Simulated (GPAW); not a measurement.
# Local fields in the response of BP

BP in the cubic space group F4̄3m, a = 4.538 Å. The run used PBE in GPAW, with local fields in the random-phase approximation (RPA), on a mesh of 18 × 18 × 18 k-points, with Lorentzian lines of 0.20 eV full width, widened afterwards by a Gaussian of 0.32 eV to dampen the ripples of the k-mesh.

An outer field makes the electrons answer unevenly within the cell, and that unevenness acts back on them. Leaving it out gives the dashed curve.

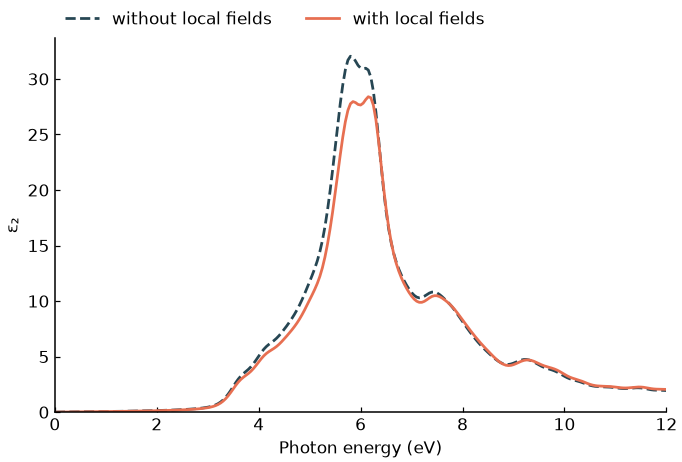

Local fields take the electrons' dielectric constant ε∞ from 9.42 to 8.81, a change of −6.4 %. Over the range shown they shrink the area under ε₂ by 7 %.

Weak waves in the curves can still stem from the k-mesh. Excitons are missing, so measured absorption is stronger near its onset. The smallest gap of all, 1.26 eV on the mesh, is indirect; the weak absorption that sets in there needs phonons and is missing here. PBE as a rule gives too small gaps, so direct absorption probably starts at a higher energy in the real crystal.

Values given without a source come from calculations.

Wall times in the study that this comes from, which may hold more runs than are used here (GPAW, PBE, BP, 2 atoms, cutoff 450 eV), all on 1 thread of Intel Xeon Platinum 8559C (Emerald Rapids), shared host:

| run | k-mesh | local-field cutoff | wall time |
| --- | --- | --- | --- |
| SCF | 8×8×8 | – | 3.1 s |
| states at fixed density | 18×18×18 | – | 26 s |
| dielectric function | 18×18×18 | 60 eV | 5.3 s |

Each time is that of one step. Some steps read the files of earlier runs, which need not all be listed here.
